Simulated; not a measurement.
# Monolayer ScCl₃: where in the zone the states lie

A single sheet of ScCl₃, cut from the crystal (space group R3̄), with relaxed atoms (a = 6.384 Å in the plane). Each panel shows, at one energy, how strongly the states near the upper side of the sheet fill the zone, whose edge is drawn. Taken from a PBEsol calculation by the program (a plane-wave cutoff of 420 eV and 6 × 6 × 1 k-points). Energies count from the highest filled state on the mesh of k-points.

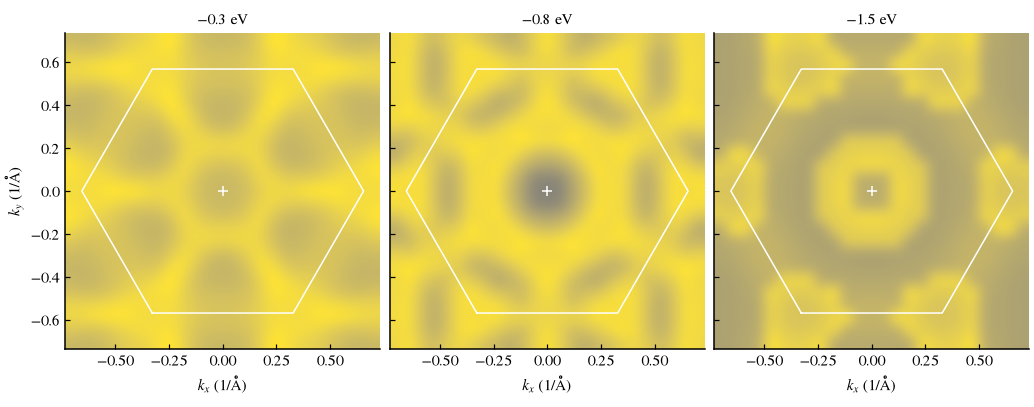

The weight is largest 0.5 1/Å from Γ for −0.3 eV, 0.3 1/Å from Γ for −0.8 eV and 0.6 1/Å from Γ for −1.5 eV.

The maps come from a grid 0.06 1/Å apart, with levels 300 meV wide and colours smoothed between the points, so contours are blurred, and faint weight can be the tail of states at nearby energies. Bright means much weight, and each panel has its own colour scale. Whether ScCl₃ takes this crystal structure at room conditions isn't tested here. Spin–orbit coupling is left out.

Measured cost of the runs behind these results (PBEsol, ScCl3, 8 atoms, k-mesh 6×6×1, cutoff 420 eV), all on 4 threads of AMD EPYC 7B13 (Zen 3), shared host:

| run | wall time |
| --- | --- |
| SCF, states at listed k-points, fields at the nuclei and DOS | 17 s |
| SCF and states at listed k-points | 86 s |
